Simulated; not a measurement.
# Phonons of ZrIr (Pm-3m) against volume

Wanted: mode Grüneisen parameters of ZrIr (Pm-3m).

Main program and level: unnamed code; DFT PBEsol, scalar-relativistic, plane waves, PAW; PAW set soft_1.

## Step 1: Starting point

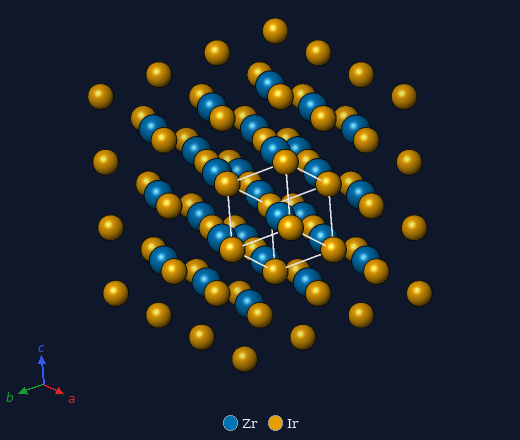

The cell as given, from a free direction (zirconium blue, iridium orange). 3×3×3 cells are drawn. Some periodic images of atoms are drawn too.

## Step 2: Response at finite wavevector

The cell comes from relaxations at this level that are not shown. Stability and thermal properties need the whole zone. Linear response on a 4×4×4 q mesh gives force constants as far as a supercell of that size would.

Input file input.yaml:

```yaml
crystal:
  lattice:
    - [3.2669493626, 0.0, 0.0]
    - [0.0, 3.2669493626, 0.0]
    - [0.0, 0.0, 3.2669493626]
  atoms:
    - { symbol: Zr, position: [0.5, 0.5, 0.5] }
    - { symbol: Ir, position: [0.0, 0.0, 0.0] }
kpoints:
  mp_grid: { grid: [12, 12, 12] }
hamiltonian:
  xc: pbesol
  pseudopotentials: { kind: paw, paw: { folder: soft_1 }, xc_functional: pbe }
scf:
  occupations: { method: methfessel_paxton, width: 0.2 }
output:
  eigenvalues: true
phonons:
  method: dfpt
  qmesh: [4, 4, 4]
  temperatures: { t_max: 1000, t_step: 50 }
  qpath:
    path:
      - [[0.0, 0.0, 0.0], [0.0, 0.5, 0.0], [0.5, 0.5, 0.0], [0.0, 0.0, 0.0], [0.5, 0.5, 0.5], [0.0, 0.5, 0.0]]
      - [[0.5, 0.5, 0.5], [0.5, 0.5, 0.0]]
    npoints: 10
```

Run with:

```bash
dft run input.yaml --threads 4 --pin off --max-ram 10240MiB --backend cpu --events-out ev --progress --plain --runs-dir out
```

Numbers of over 12 decimals in the logs are rounded to 6 here.

Output:

```text
Engine: dft, aarch64-unknown-linux-gnu
Pseudopotentials: kind: paw
Pseudopotential: Zr, paw, valence charge 12, recommended cutoff 420 eV (normal), soft_1/Zr.paw
Pseudopotential: Ir, paw, valence charge 17, recommended cutoff 420 eV (normal), soft_1/Ir.paw
Functional definition: PBEsol
  exchange = pbesol_x
  correlation = pbesol_c
Crystal: 2 atoms, lattice volume = 34.868 Å³
Basis set: ecut = 420 eV, 691 PW (Γ), exchange–correlation on 48×48×48 points (8 copies of the dense FFT grid, shifted against one another)
Bands: 19, of which v1, the nominal top of the filled ones, is band 15 counted from 1 (14 counted from 0)
Symmetry: 48 space group operations
k-points: 84 of 1728
Non-local potential: Zr, projectors of the file, l = 0: 3, l = 1: 2, l = 2: 2, l = 3: 1
Non-local potential: Ir, projectors of the file, l = 0: 3, l = 1: 2, l = 2: 2, l = 3: 1
PAW form: soft (Blöchl's): semilocal exchange-correlation on the pseudo side does not see the compensation charge
PAW frozen core: Zr, regenerated for the run's functional, and the local potential with it (the file was generated under x = pbe(κ = 0.804, μ = 0.219515), c = pbe(β = 0.066725))
PAW frozen core: Ir, regenerated for the run's functional, and the local potential with it (the file was generated under x = pbe(κ = 0.804, μ = 0.219515), c = pbe(β = 0.066725))
PAW one-centre angular grid: Zr, 590 points (default); XC on 64 Gauss nodes
PAW one-centre angular grid: Ir, 590 points (default); XC on 64 Gauss nodes
Initial density: superposition of atomic densities (chi_scale 0.1, normalization cell, long waves kept (reshape's long-wave potential 0.00 eV rms))
Initial wavefunctions: pseudopotential atomic-orbital guess
Functional: x = pbesol(κ = 0.804, μ = 0.123457), c = pbesol(β = 0.046)
SCF iter   1: F=—  HF=-15931.801079 eV  |F-HF|=—  |Δ(HF+E_count)|=         —  Δρ=1.30e-1  dr2=9.92e0  ethr=3.10e-3  ⟨swp⟩=4.2  Hψ=6246  notcnv=0
preconditioner: auto → none  [metal: Δε(μ)=0.001 eV  Ē_g=5.417 eV  σ=0.200 eV  W_gap=0.00  n_scr=6 (ndim 8)  ℏωp=22.7 eV  f_vac=0.000  D(μ)=3.00/eV (n_scr^D=32)  sad-step TF]
SCF iter   2: F=—  HF=-15931.172421 eV  |F-HF|=—  |Δ(HF+E_count)|=   6.29e-1  S|Δr|=    0.00e0  Δρ=8.49e-2  dr2=4.65e0  ethr=3.10e-3  ⟨swp⟩=2.0  Hψ=2532  notcnv=0  defer=2
SCF iter   3: F=—  HF=-15930.659817 eV  |F-HF|=—  |Δ(HF+E_count)|=   5.13e-1  S|Δr|=    0.00e0  Δρ=1.91e-2  dr2=2.50e-1  ethr=3.10e-3  ⟨swp⟩=2.0  Hψ=2488  notcnv=0  defer=2
SCF iter   4: F=—  HF=-15930.627108 eV  |F-HF|=—  |Δ(HF+E_count)|=   3.27e-2  S|Δr|=    0.00e0  Δρ=2.16e-3  dr2=3.05e-3  ethr=8.62e-4  ⟨swp⟩=1.0  Hψ=2255  notcnv=0  defer=2
SCF iter   5: F=—  HF=-15930.626626 eV  |F-HF|=—  |Δ(HF+E_count)|=   4.81e-4  S|Δr|=    0.00e0  Δρ=3.44e-4  dr2=2.67e-5  ethr=1.05e-5  ⟨swp⟩=2.2  Hψ=2452  notcnv=0  defer=2
SCF iter   6: F=—  HF=-15930.626622 eV  |F-HF|=—  |Δ(HF+E_count)|=   4.56e-6  S|Δr|=    0.00e0  Δρ=4.84e-5  dr2=4.46e-7  ethr=9.22e-8  ⟨swp⟩=2.0  Hψ=2730  notcnv=0  defer=2
SCF iter   7: F=—  HF=-15930.626617 eV  |F-HF|=—  |Δ(HF+E_count)|=   4.66e-6  S|Δr|=    0.00e0  Δρ=7.54e-6  dr2=8.43e-9  ethr=1.54e-9  ⟨swp⟩=2.0  Hψ=2844  notcnv=0  defer=2
SCF iter   8: F=—  HF=-15930.626617 eV  |F-HF|=—  |Δ(HF+E_count)|=  6.84e-10  S|Δr|=    0.00e0  Δρ=1.29e-6  dr2=5.91e-10  ethr=2.91e-11  ⟨swp⟩=2.2  Hψ=2255  notcnv=0  defer=2
SCF iter   9: F=—  HF=-15930.626617 eV  |F-HF|=—  |Δ(HF+E_count)|=  6.00e-11  S|Δr|=    0.00e0  Δρ=1.39e-7  dr2=1.09e-11  ethr=2.04e-12  ⟨swp⟩=2.6  Hψ=2684  notcnv=0  defer=2
SCF iter  10: F=-15930.626617 eV  HF=-15930.626617 eV  |F-HF|=5.46e-12  |Δ(HF+E_count)|=  5.46e-12  S|Δr|=    0.00e0  Δρ=8.09e-9  dr2=3.13e-14  ethr=1.00e-12  ⟨swp⟩=5.1  Hψ=5869  notcnv=0
SCF 1 converged in 10 iterations: F = -15930.626617 eV  dr2 = 3.13e-14
  greatest PAW one-centre occupation: 1.000 electrons in one spin orbital (limit 2), on the Ir atom at site 1 (counted from 0), in its partial waves of l = 0
phonons: the bands overlap, so this run is a metal and interpolates without the dipole-dipole term. If the crystal is really an insulator or semiconductor, its LO-TO splitting is missing
NSCF: frozen V_eff on 84 k-points
NSCF: frozen V_eff on 196 k-points
DFPT response loops at q = (0, 0, 0) (fractional): preconditioner auto → Kerker (q_TF=auto, 2.646 Å⁻¹) (partly filled bands, converged f_vac=0.000); β = 1.00, the filter's whole step (`scf.mixing.beta` (0.50) is not read by the response loops under this deck's `scf.mixing.preconditioner`; to damp them name `kerker` or `kerker_dos`, under which they read `scf.mixing.beta`, and type it under 1.00, their step now; both keys bind the ground state too); Broyden in place of MSR1
NSCF: frozen V_eff on 1176 k-points
DFPT response loops at q = (0, 0, 0.25) (fractional): mixed as the last ones told, above
NSCF: frozen V_eff on 686 k-points
DFPT response loops at q = (0, 0, -0.5) (fractional): mixed as the last ones told, above
NSCF: frozen V_eff on 2016 k-points
DFPT response loops at q = (0, 0.25, 0.25) (fractional): mixed as the last ones told, above
NSCF: frozen V_eff on 1176 k-points
DFPT response loops at q = (0, 0.25, -0.5) (fractional): mixed as the last ones told, above
NSCF: frozen V_eff on 686 k-points
DFPT response loops at q = (0, -0.5, -0.5) (fractional): mixed as the last ones told, above
NSCF: frozen V_eff on 1872 k-points
DFPT response loops at q = (0.25, 0.25, 0.25) (fractional): mixed as the last ones told, above
NSCF: frozen V_eff on 2016 k-points
DFPT response loops at q = (0.25, 0.25, -0.5) (fractional): mixed as the last ones told, above
NSCF: frozen V_eff on 1176 k-points
DFPT response loops at q = (0.25, -0.5, -0.5) (fractional): mixed as the last ones told, above
NSCF: frozen V_eff on 392 k-points
DFPT response loops at q = (-0.5, -0.5, -0.5) (fractional): mixed as the last ones told, above
SCF converged after 10 iterations
Stability not checked: this state was not tested for a lower state beside it, because cold or Methfessel-Paxton smearing, or corrected tetrahedra, fill the levels in a way that the test cannot read (fill_not_monotonic; see scf.lower_state_search)
Free energy (F): -15930.626617 eV
Harris-Foulkes:  -15930.626617 eV  (|F-HF|=5.46e-12)
Internal energy: -15930.624842 eV  (E = F + TS)
E sigma→0 (E₀):  -15930.626173 eV
Entropy (-TS):   -0.001775 eV (-0.888 meV/atom)
Fermi energy:    19.971467 eV
Step filling:    the computed levels leave a gap of 0.0005 eV = 0.0 smearing widths at the electron count; against every level under it full and every level over it empty, smearing changes F+E_penalty+E_count by -0.499 meV and its σ→0 estimate by -0.055 meV
--- Per-component energies (eV) ---
  E_band       = -207.595171
  E_kinetic    = 858.956768
  E_local      = -1897.021723  (includes V_loc(G=0)·N_el)
  E_nonlocal   = 269.477417
  E_hartree    = 690.148834
  E_xc         = -383.864806
  E_vxc        = -440.287683  (∫ρ·V_xc dr)
  E_paw        = -12040.156601  (= ΣΔE_a)
  E_vpaw       = -379.017957  (= ΣTr[D̂ρ^β])
  E_aug_tail   = 0.000333  (compensation charges beyond the density's cutoff)
  E_ewald      = -3428.596134
  E_core_change = 0.431069  (= ΣΔE_core)
  E_smearing   = -0.001775  (= −TS)
  E_closure    = 0.000000  (closes the sum)
  Σ components = -15930.626617   (vs F -15930.626617, Δ=0.00e0)
--- Band table (eV; the first three rows and the last of 84) ---
  k-point 0: bands = [... 11 lower, 17.4528, 17.4528, 17.4528, 21.3297, 21.3297, 24.4620, 24.4620, 24.4620]
  k-point 1: bands = [... 11 lower, 17.4361, 17.4361, 17.4925, 21.1572, 21.3889, 23.8913, 23.8913, 24.3620]
  k-point 2: bands = [... 11 lower, 17.3960, 17.3960, 17.6057, 20.6860, 21.5155, 22.8779, 22.8779, 24.0887]
  k-point 83: bands = [... 11 lower, 17.3712, 17.3712, 17.3712, 19.3325, 19.3325, 22.8807, 24.7595, 24.7595]
--- Phonons (Γ-DFPT): 2 representative perturbations + reference (Σ response iterations 6) ---
  ASR residual: 3.924e-5 → 0.000e0 eV/Å²; symmetrization residual: 2.809e-5 eV/Å²
  ASR residual per site (eV/Å²): 3.92e-5 7.52e-6
  Γ frequencies (cm⁻¹): 0.00 0.00 0.00 159.26 159.26 159.26
--- Phonons (arbitrary-q DFPT): 10 irreducible q on the 4×4×4 mesh ---
  q = [0.0000, 0.0000, 0.0000] (star 1, of the zone-centre solve; hermiticity 9.74e-6, symmetrization 7.65e-13): -0.00 0.00 0.00 159.26 159.26 159.26
  q = [0.0000, 0.0000, 0.2500] (star 6, 4 solved perturbations in 1848 linear systems a pass and spin channel, the states on 588 of 1728 k-point pairs; hermiticity 4.85e-6, symmetrization 1.36e-13): 48.53 48.53 72.56 147.08 147.08 168.39
  q = [0.0000, 0.0000, -0.5000] (star 3, 4 solved perturbations in 1078 linear systems a pass and spin channel, the states on 343 of 1728 k-point pairs; hermiticity 5.09e-14, symmetrization 1.59e-13): 61.14 61.14 93.02 122.70 122.70 229.38
  q = [0.0000, 0.2500, 0.2500] (star 12, 4 solved perturbations in 3108 linear systems a pass and spin channel, the states on 1008 of 1728 k-point pairs; hermiticity 3.50e-6, symmetrization 2.63e-13): -22.09 49.60 55.77 137.22 165.67 175.07
  q = [0.0000, 0.2500, -0.5000] (star 12, 6 solved perturbations on 588 of 1728 k-point pairs; hermiticity 1.62e-6, symmetrization 1.57e-14): -41.97 42.63 48.47 132.38 165.31 217.60
  q = [0.0000, -0.5000, -0.5000] (star 3, 4 solved perturbations in 1078 linear systems a pass and spin channel, the states on 343 of 1728 k-point pairs; hermiticity 2.75e-6, symmetrization 5.34e-14): -37.34 -37.34 -30.96 139.82 205.29 205.29
  q = [0.2500, 0.2500, 0.2500] (star 8, 2 solved perturbations on 936 of 1728 k-point pairs; hermiticity 4.46e-7, symmetrization 7.32e-13): -65.86 -34.96 -34.96 161.70 167.21 167.21
  q = [0.2500, 0.2500, -0.5000] (star 12, 4 solved perturbations in 3108 linear systems a pass and spin channel, the states on 1008 of 1728 k-point pairs; hermiticity 2.67e-6, symmetrization 2.03e-13): -50.35 26.10 50.87 158.27 162.26 208.96
  q = [0.2500, -0.5000, -0.5000] (star 6, 4 solved perturbations in 1848 linear systems a pass and spin channel, the states on 588 of 1728 k-point pairs; hermiticity 2.71e-6, symmetrization 3.85e-14): -44.61 42.29 42.29 164.71 202.21 202.21
  q = [-0.5000, -0.5000, -0.5000] (star 1, 2 solved perturbations on 196 of 1728 k-point pairs; hermiticity 1.11e-13, symmetrization 7.13e-13): 45.93 45.93 45.93 202.53 202.53 202.53
  sum rule: each row above includes the acoustic sum rule's correction from the zone centre's row sums; it moved no ω² by more than (0.34 cm⁻¹)²
  mesh force constants: q→R imaginary residual 2.47e-18; ASR residual 3.924e-5 → 0.000e0 eV/Å²; symmetrization residual 5.329e-15 eV/Å²
  interpolated dispersion: 62 rows × 6 modes
  density of states and harmonic sums: on the 20×20×20 q-mesh, interpolated from the force constants of a 4×4×4 supercell (no non-analytic term)
  largest difference from the sums on the solved wave vectors: F 8.33e-2 eV, S 9.69e-5 and C_V 1.76e-5 eV/K
  zero-point energy: 0.036462 eV/cell   skipped modes (ω ≤ 0): 300, of them read as no rigid motion or as one in doubt: 297 (1.060e0 modes/cell left out, lowest -65.91 cm⁻¹)   left out of the sums: 1.77e-1 of the cell's modes: C_V's classical limit lies that fraction below 3 k_B per atom; for a crystal, a wire or a layer, F and S can be off by more, and a phonons.interpolated_qmesh denser along its periods is the remedy for the sampling
```

It took 4.1 min on 4 threads of Arm Neoverse V2, shared host; peak memory 1.7 GiB; 16 min of CPU time.

Reading the cycles: dr2 is the Hartree energy of the density residual (eV), the measure of convergence; HF is the Harris–Foulkes estimate of the energy, which meets the free energy F at convergence.

This step gave:

```
volume per atom                                         : 17.43 Å³
gap on the k-mesh                                       : 0 eV
sum-rule residual before enforcement                    : 3.92e-5 eV/Å²
lowest frequency on the path                            : -65.86 cm⁻¹
point group                                             : m-3m
highest frequency on the path or at a solved wavevector : 229.4 cm⁻¹
highest optical mode at the zone centre (no LO-TO term) : 159.3 cm⁻¹
lowest optical zone-centre mode                         : 159.3 cm⁻¹
lowest mode on the q mesh (acoustic modes at Γ apart)   : -65.86 cm⁻¹
```

Frequencies (cm⁻¹) solved at each irreducible wavevector; negative means imaginary. Frequencies by wavevector, by row:

```tsv
q in reciprocal lattice units	star	mode 1	mode 2	mode 3	mode 4	mode 5	mode 6
0 0 0	1	0	0	0	159.3	159.3	159.3
0 0 0.25	6	48.5	48.5	72.6	147.1	147.1	168.4
0 0 -0.5	3	61.1	61.1	93	122.7	122.7	229.4
0 0.25 0.25	12	-22.1	49.6	55.8	137.2	165.7	175.1
0 0.25 -0.5	12	-42	42.6	48.5	132.4	165.3	217.6
0 -0.5 -0.5	3	-37.3	-37.3	-31	139.8	205.3	205.3
0.25 0.25 0.25	8	-65.9	-35	-35	161.7	167.2	167.2
0.25 0.25 -0.5	12	-50.4	26.1	50.9	158.3	162.3	209
0.25 -0.5 -0.5	6	-44.6	42.3	42.3	164.7	202.2	202.2
-0.5 -0.5 -0.5	1	45.9	45.9	45.9	202.5	202.5	202.5
```

Symmetry leaves 10 wavevectors to solve. The lowest mode among them, the acoustic zeros apart, lies at q = (0.25, 0.25, 0.25) and is imaginary, 65.9i cm⁻¹, so the energy falls along it.

## Step 3: Relaxing at another volume, volume ratio 0.97

The volume is scaled by 0.97 and held; symmetry leaves nothing to relax, so this is a single point. The modes can then be followed against volume.

input.yaml, the sections that differ from step 2:

```yaml
crystal:
  lattice:
    - [3.2339476178, 0.0, 0.0]
    - [0.0, 3.2339476178, 0.0]
    - [0.0, 0.0, 3.2339476178]
  atoms:
    - { symbol: Zr, position: [0.5, 0.5, 0.5] }
    - { symbol: Ir, position: [0.0, 0.0, 0.0] }
output:
  forces: true
  stress: true
  eigenvalues: true
# kpoints, hamiltonian, scf: as in step 2
# phonons: removed
```

Output:

```text
[...]
Crystal: 2 atoms, lattice volume = 33.822 Å³
Basis set: ecut = 420 eV, 691 PW (Γ), exchange–correlation on 48×48×48 points (8 copies of the dense FFT grid, shifted against one another)
Bands: 19, of which v1, the nominal top of the filled ones, is band 15 counted from 1 (14 counted from 0)
Symmetry: 48 space group operations
[...]
k-points: 84 of 1728
[...]
--- Band table (eV; the first three rows and the last of 84) ---
  k-point 0: bands = [... 11 lower, 18.0827, 18.0827, 18.0827, 22.0961, 22.0961, 25.3641, 25.3641, 25.3641]
  k-point 1: bands = [... 11 lower, 18.0658, 18.0658, 18.1241, 21.9125, 22.1596, 24.7605, 24.7605, 25.2575]
  k-point 2: bands = [... 11 lower, 18.0256, 18.0256, 18.2419, 21.4130, 22.2989, 23.6995, 23.6995, 24.9667]
  k-point 83: bands = [... 11 lower, 17.9906, 17.9906, 17.9906, 20.0535, 20.0535, 23.7543, 25.6667, 25.6667]
[key lines of the parts left out:]
SCF converged after 7 iterations
Free energy (F): -15930.605123 eV
Fermi energy:    20.712310 eV
P = ⅓ Tr σ = 6.7551 GPa (67.551 kbar)
```

Elapsed: 0.84 s, on 4 threads; peak memory 0.35 GiB.

This step gave:

- pressure: 6.755 GPa
- volume per atom: 16.91 Å³

The run ends at a pressure of 6.76 GPa.

## Step 4: Phonons at the other volume, volume ratio 0.97

The phonons are repeated at this volume on the same k and q meshes.

input.yaml, as its differences from that of step 3:

```diff
@@ -16,4 +16,11 @@
 output:
-  forces: true
-  stress: true
   eigenvalues: true
+phonons:
+  method: dfpt
+  qmesh: [4, 4, 4]
+  temperatures: { t_max: 1000, t_step: 50 }
+  qpath:
+    path:
+      - [[0.0, 0.0, 0.0], [0.0, 0.5, 0.0], [0.5, 0.5, 0.0], [0.0, 0.0, 0.0], [0.5, 0.5, 0.5], [0.0, 0.5, 0.0]]
+      - [[0.5, 0.5, 0.5], [0.5, 0.5, 0.0]]
+    npoints: 10
```

Output:

```text
[...]
Crystal: 2 atoms, lattice volume = 33.822 Å³
Basis set: ecut = 420 eV, 691 PW (Γ), exchange–correlation on 48×48×48 points (8 copies of the dense FFT grid, shifted against one another)
Bands: 19, of which v1, the nominal top of the filled ones, is band 15 counted from 1 (14 counted from 0)
Symmetry: 48 space group operations
k-points: 84 of 1728
[...]
SCF iter   1: F=—  HF=-15931.787707 eV  |F-HF|=—  |Δ(HF+E_count)|=         —  Δρ=1.32e-1  dr2=9.73e0  ethr=3.10e-3  ⟨swp⟩=4.2  Hψ=6266  notcnv=0
[...]
SCF iter  10: F=-15930.605123 eV  HF=-15930.605123 eV  |F-HF|=0.00e0  |Δ(HF+E_count)|=  1.82e-12  S|Δr|=    0.00e0  Δρ=1.30e-8  dr2=8.72e-14  ethr=1.00e-12  ⟨swp⟩=5.1  Hψ=5883  notcnv=0
SCF 1 converged in 10 iterations: F = -15930.605123 eV  dr2 = 8.72e-14
[...]
NSCF: frozen V_eff on 84 k-points
[...]
SCF converged after 10 iterations
[...]
Free energy (F): -15930.605123 eV
[...]
Internal energy: -15930.604395 eV  (E = F + TS)
E sigma→0 (E₀):  -15930.604941 eV
Entropy (-TS):   -0.000728 eV (-0.364 meV/atom)
Fermi energy:    20.712275 eV
[...]
--- Band table (eV; the first three rows and the last of 84) ---
  k-point 0: bands = [... 11 lower, 18.0827, 18.0827, 18.0827, 22.0961, 22.0961, 25.3640, 25.3640, 25.3640]
  k-point 1: bands = [... 11 lower, 18.0658, 18.0658, 18.1241, 21.9125, 22.1596, 24.7604, 24.7604, 25.2575]
  k-point 2: bands = [... 11 lower, 18.0255, 18.0255, 18.2418, 21.4129, 22.2989, 23.6994, 23.6994, 24.9666]
  k-point 83: bands = [... 11 lower, 17.9906, 17.9906, 17.9906, 20.0535, 20.0535, 23.7543, 25.6666, 25.6666]
[...]
ASR residual: 3.412e-5 → 0.000e0 eV/Å²; symmetrization residual: 3.213e-5 eV/Å²
  ASR residual per site (eV/Å²): 3.41e-5 6.21e-6
  Γ frequencies (cm⁻¹): 0.00 0.00 0.00 172.93 172.93 172.93
--- Phonons (arbitrary-q DFPT): 10 irreducible q on the 4×4×4 mesh ---
[...]
interpolated dispersion: 62 rows × 6 modes
[...]
```

Wall time 4 min (4 threads); peak memory 1.7 GiB.

This step gave:

| Quantity | Value |
| --- | --- |
| sum-rule residual before enforcement | 3.41e-5 eV/Å² |
| lowest frequency on the path | -69.67 cm⁻¹ |
| highest frequency on the path or at a solved wavevector | 239.9 cm⁻¹ |
| highest optical mode at the zone centre (no LO-TO term) | 172.9 cm⁻¹ |
| lowest optical zone-centre mode | 172.9 cm⁻¹ |
| lowest mode on the q mesh (acoustic modes at Γ apart) | -69.67 cm⁻¹ |

Frequencies (cm⁻¹) solved at each irreducible wavevector; negative means imaginary. Frequencies by wavevector, by row:

```tsv
q in reciprocal lattice units	star	mode 1	mode 2	mode 3	mode 4	mode 5	mode 6
0 0 0	1	0	0	0	172.9	172.9	172.9
0 0 0.25	6	52.4	52.4	79.4	159.2	159.2	179.7
0 0 -0.5	3	70.6	70.6	99.3	131.9	131.9	239.9
0 0.25 0.25	12	-22.6	60.8	62.4	149	176.2	190.3
0 0.25 -0.5	12	-35.9	43.1	60.3	142.5	179.2	230.4
0 -0.5 -0.5	3	-38.6	-38.6	24.2	150.8	220.2	220.2
0.25 0.25 0.25	8	-69.7	-30.6	-30.6	172.8	179.3	179.3
0.25 0.25 -0.5	12	-44.9	46.5	54.7	168.7	176.3	221.5
0.25 -0.5 -0.5	6	-25.6	51.7	51.7	176.4	215.4	215.4
-0.5 -0.5 -0.5	1	61.5	61.5	61.5	213.4	213.4	213.4
```

The highest optical mode at the zone centre (no LO-TO term) is 172.9 cm⁻¹, +13.7 cm⁻¹ against the base run.

(Part 1 of 2 ends here.)

[Logs are printed without paths, hosts, clocks, repeated set-up lines and the standing remarks that a program may print on its own settings, such as how far it seeks lower states.]

[Hosts, paths, dates, database ids (printed as entryN), source tags and the programs' standing remarks are cut or masked in the printed files.]
